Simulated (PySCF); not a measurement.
# One shape, several levels: NH3S (Thiohydroxylamine)

Wanted: a comparison of 6 runs (B3LYP/6-31G*, B2PLYP/def2-TZVPP, B3LYP/def2-TZVPP, BLYP/def2-TZVPP, CAM-B3LYP/def2-TZVPP, TPSS/def2-TZVPP) of NH3S (Thiohydroxylamine). Input form: a Python script.

Program for the calculation: PySCF 2.14.0.

3 further runs of the same task are left out: 3 set aside as unsound or not needed. Runs told in other sessions of the task aren't counted.

## (1) The molecule

NH3S has 5 atoms, charge 0, and is taken as a singlet. As SMILES, `NS`. The coordinates come from a GFN2-xTB relaxation. This is one conformer, not always the lowest.

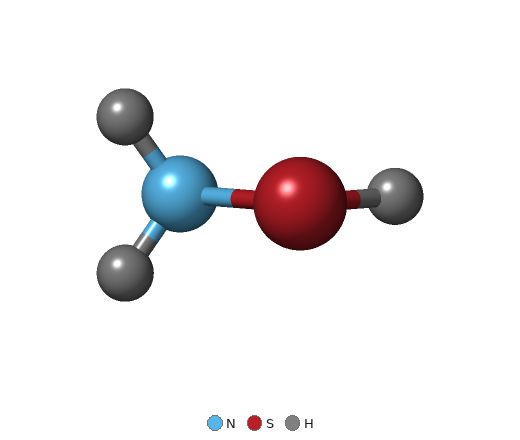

The structure, seen from a chosen angle (nitrogen blue, sulfur red, hydrogen grey).

## (2) The energy at B3LYP/6-31G(d) (spherical functions) (run 1)

Contents of calc.py:

```python
from pyscf import gto, dft

mol = gto.M(
    atom='''
N     -0.307572    -0.958847    -0.437850
S      0.317984     1.803498     1.153357
H      0.028421    -2.457948     0.709460
H     -2.146710    -0.991577    -0.981165
H      2.107876     2.604874    -0.443821
''',
    spin=0,
    charge=0,
    max_memory=1860,
    verbose=3,
    basis='6-31g*',
    unit='bohr',
)

ks = dft.RKS(mol, xc='b3lyp')
ks.grids.level = 5
ks.conv_tol = 1e-10
ks.kernel()
if not ks.converged:
    ks = ks.newton().run(ks.mo_coeff, ks.mo_occ)

energy = ks.e_tot
print('E = %.10f Eh' % energy)
```

Launch:

```console
$ OMP_NUM_THREADS=1 python calc.py
```

Output:

```text
converged SCF energy = -454.711608030672
E = -454.7116080307 Eh
```

Run time: 4.2 s. Hardware: 1 thread of Arm Neoverse V1, shared host; peak memory 0.24 GiB.

## (3) The energy at B2PLYP/def2-TZVPP (run 2)

Contents of job.py:

```python
from pyscf import gto, dft, mp

system = gto.Mole()
system.atom = '''
N   -0.162760  -0.507400  -0.231700
S    0.168270   0.954370   0.610330
H    0.015040  -1.300690   0.375430
H   -1.135990  -0.524720  -0.519210
H    1.115440   1.378440  -0.234860
'''
system.max_memory = 1860
system.basis = 'def2-tzvpp'
system.verbose = 3
system.build()

myscf = dft.RKS(system, xc='0.53*HF + 0.47*B88, 0.73*LYP')
myscf.conv_tol = 1e-10
myscf.grids.level = 5
myscf.kernel()
if not myscf.converged:
    myscf = myscf.newton().run(myscf.mo_coeff, myscf.mo_occ)

pt = mp.MP2(myscf, frozen=6).run()
e_final = myscf.e_tot + 0.27 * pt.e_corr
print('PT2 part  %.8f' % (0.27 * pt.e_corr))
print(f'total energy: {e_final:.8f} hartree')
```

Launch:

```console
$ OMP_NUM_THREADS=1 python job.py
```

Output:

```text
converged SCF energy = -454.462229857489
E(RMP2) = -454.94735010603  E_corr = -0.485120248540828
E(SCS-RMP2) = -454.94601910059  E_corr = -0.483789243100969
PT2 part  -0.13098247
total energy: -454.59321232 hartree
```

Wall time 15 s (1 thread of Arm Neoverse V1, shared host); peak memory 0.6 GiB.

Run 3 isn't shown in full; the table further down has it.

## (4) A single-point energy at BLYP/def2-TZVPP (run 4)

Contents of calc.py:

```python
from pyscf import gto, dft

molecule = gto.M(
    atom='''
N     -0.162760    -0.507400    -0.231700
S      0.168270     0.954370     0.610330
H      0.015040    -1.300690     0.375430
H     -1.135990    -0.524720    -0.519210
H      1.115440     1.378440    -0.234860
''',
    basis='def2-tzvpp',
    max_memory=1860,
    verbose=4,
    charge=0,
)

mf = dft.RKS(molecule)
mf.xc = 'blyp'
mf.conv_tol = 1e-10
mf.grids.level = 5
mf.kernel()
if not mf.converged:
    mf = mf.newton().run(mf.mo_coeff, mf.mo_occ)

e_tot = mf.e_tot
print(f'total energy: {e_tot:.8f} hartree')
```

Launch:

```console
$ OMP_NUM_THREADS=1 python calc.py
```

Output:

```text
PySCF version 2.14.0

[INPUT] num. atoms = 5
[INPUT] num. electrons = 26
[INPUT] charge = 0
[INPUT] spin (= nelec alpha-beta = 2S) = 0
[INPUT] symmetry False subgroup None
[INPUT] Mole.unit = angstrom
[INPUT] Symbol           X                Y                Z      unit          X                Y                Z       unit  Magmom
[INPUT]  1 N     -0.162760000000  -0.507400000000  -0.231700000000 AA   -0.307571824034  -0.958847035604  -0.437849543062 Bohr   0.0
[INPUT]  2 S      0.168270000000   0.954370000000   0.610330000000 AA    0.317984214981   1.803497921501   1.153356545606 Bohr   0.0
[INPUT]  3 H      0.015040000000  -1.300690000000   0.375430000000 AA    0.028421480913  -2.457947872961   0.709459878945 Bohr   0.0
[INPUT]  4 H     -1.135990000000  -0.524720000000  -0.519210000000 AA   -2.146709980245  -0.991577092082  -0.981164701135 Bohr   0.0
[INPUT]  5 H      1.115440000000   1.378440000000  -0.234860000000 AA    2.107876108385   2.604874079145  -0.443821077615 Bohr   0.0

nuclear repulsion = 57.857555808558
number of shells = 43
number of NR pGTOs = 157
number of NR cGTOs = 115
basis = def2-tzvpp
ecp = {}

******** <class 'pyscf.dft.rks.RKS'> ********
method = RKS
initial guess = minao
damping factor = 0
level_shift factor = 0
DIIS = <class 'pyscf.scf.diis.CDIIS'>
diis_start_cycle = 1
diis_space = 8
diis_damp = 0
SCF conv_tol = 1e-10
SCF conv_tol_grad = None
SCF max_cycles = 50
direct_scf = True
direct_scf_tol = 1e-13
XC library pyscf.dft.libxc version 7.0.0
    S. Lehtola, C. Steigemann, M. J.T. Oliveira, and M. A.L. Marques.,  SoftwareX 7, 1–5 (2018)
XC functionals = blyp
    A. D. Becke.,  Phys. Rev. A 38, 3098 (1988)
    C. Lee, W. Yang, and R. G. Parr.,  Phys. Rev. B 37, 785 (1988)
    B. Miehlich, A. Savin, H. Stoll, and H. Preuss.,  Chem. Phys. Lett. 157, 200 (1989)
radial grids:
    Treutler-Ahlrichs [JCP 102, 346 (1995); DOI:10.1063/1.469408] (M4) radial grids

becke partition: Becke, JCP 88, 2547 (1988); DOI:10.1063/1.454033
pruning grids: <function nwchem_prune>
grids dens level: 5
symmetrized grids: False
atomic radii adjust function: <function treutler_atomic_radii_adjust>
small_rho_cutoff = 0
Set gradient conv threshold to 1e-05
Initial guess from minao.
tot grids = 155784
init E= -454.807801068484
  HOMO = -0.25598445336736  LUMO = -0.0686763464410127  gap/eV = 5.09691
cycle= 1 E= -454.712509983237  delta_E= 0.0953  |g|= 0.379  |ddm|= 1.61
  HOMO = -0.137756155890166  LUMO = -0.00304489046402523  gap/eV = 3.66568
cycle= 2 E= -454.630071024637  delta_E= 0.0824  |g|= 0.718  |ddm|= 0.788
  HOMO = -0.19349011511369  LUMO = -0.0311362240202975  gap/eV = 4.41787
cycle= 3 E= -454.742051190911  delta_E= -0.112  |g|= 0.108  |ddm|= 0.517
  HOMO = -0.208039175408803  LUMO = -0.0358579124846123  gap/eV = 4.68529
cycle= 4 E= -454.74503843829  delta_E= -0.00299  |g|= 0.0316  |ddm|= 0.127
  HOMO = -0.204504463543691  LUMO = -0.0339741065847079  gap/eV = 4.64037
cycle= 5 E= -454.745239111244  delta_E= -0.000201  |g|= 0.00438  |ddm|= 0.0279
  HOMO = -0.205131759808079  LUMO = -0.0343175157524023  gap/eV = 4.64809
cycle= 6 E= -454.745242244908  delta_E= -3.13e-06  |g|= 0.00178  |ddm|= 0.0048
  HOMO = -0.20491742441427  LUMO = -0.0342225040359203  gap/eV = 4.64485
cycle= 7 E= -454.745243018039  delta_E= -7.73e-07  |g|= 0.000316  |ddm|= 0.00171
  HOMO = -0.204912183726019  LUMO = -0.0342253370352417  gap/eV = 4.64463
cycle= 8 E= -454.745243043476  delta_E= -2.54e-08  |g|= 7.86e-05  |ddm|= 0.000336
  HOMO = -0.204915097478424  LUMO = -0.0342255125088649  gap/eV = 4.64470
cycle= 9 E= -454.74524304513  delta_E= -1.65e-09  |g|= 1.27e-05  |ddm|= 8.09e-05
  HOMO = -0.204916434970503  LUMO = -0.034226669627401  gap/eV = 4.64471
cycle= 10 E= -454.745243045172  delta_E= -4.21e-11  |g|= 1.12e-06  |ddm|= 1.34e-05
  HOMO = -0.204916285675181  LUMO = -0.034226533858984  gap/eV = 4.64470
Extra cycle  E= -454.745243045172  delta_E= 2.27e-13  |g|= 1.55e-06  |ddm|= 2.38e-06
converged SCF energy = -454.745243045172
total energy: -454.74524305 hartree
```

Wall time 14 s (1 thread of Arm Neoverse V1, shared host); peak memory 0.6 GiB.

Run 5 isn't shown in full; the table further down has it.

## (5) A single-point energy at TPSS/def2-TZVPP (run 6)

Contents of job.py:

```python
# Thiohydroxylamine
from pyscf import gto, dft

molecule = gto.M(
    atom='''
N       -0.162760      -0.507400      -0.231700
S        0.168270       0.954370       0.610330
H        0.015040      -1.300690       0.375430
H       -1.135990      -0.524720      -0.519210
H        1.115440       1.378440      -0.234860
''',
    verbose=3,
    spin=0,
    max_memory=1860,
    basis='def2-tzvpp',
)

ks = dft.RKS(molecule, xc='tpss')
ks.grids.level = 5
ks.conv_tol = 1e-10
ks.kernel()
if not ks.converged:
    ks = ks.newton().run(ks.mo_coeff, ks.mo_occ)

e_tot = ks.e_tot
print('E(%s) = %.9f' % ('TPSS', e_tot))
```

Launch:

```console
$ OMP_NUM_THREADS=1 python job.py
```

Output:

```text
converged SCF energy = -454.79741577333
E(TPSS) = -454.797415773
```

Wall time 32 s (1 thread of Arm Neoverse V1, shared host); peak memory 0.66 GiB.

## (6) Overview of the runs

```tsv
run	level	frozen core orbitals	energy (Eh)	dipole moment (D)	HOMO energy (eV)	LUMO energy (eV)	wall time
1	B3LYP/6-31G* (spherical functions)	–	-454.711608	1.13	-6.66	0.25	4.2 s
2	B2PLYP/def2-TZVPP	6	-454.593212	1.03	-8.11	1.18	15 s
3	B3LYP/def2-TZVPP	–	-454.787668	1.05	-6.77	-0.31	15 s
4	BLYP/def2-TZVPP	–	-454.745243	1.08	-5.58	-0.93	14 s
5	CAM-B3LYP/def2-TZVPP	–	-454.752035	1.02	-8.40	0.99	23 s
6	TPSS/def2-TZVPP	–	-454.797416	1.11	-5.84	-0.80	32 s
```

## (7) Summary of results

| quantity | value |
| --- | --- |
| run 6: total energy | -454.79742 Eh |
| run 6: dipole moment | 1.11 D |
| run 6: HOMO energy | -5.84 eV |
| run 6: LUMO energy | -0.80 eV |
| run 6: HOMO–LUMO gap | 5.04 eV |

**Reading.** The dipole moment (its size) runs from 1.02 D (CAM-B3LYP/def2-TZVPP) to 1.13 D (B3LYP/6-31G*). The two ends differ in method and basis. The HOMO–LUMO gap runs from 4.64 eV (BLYP/def2-TZVPP) to 9.39 eV (CAM-B3LYP/def2-TZVPP). Totals of different functionals can't be ranked against each other. All runs together took 1.7 min, the longest 32 s.
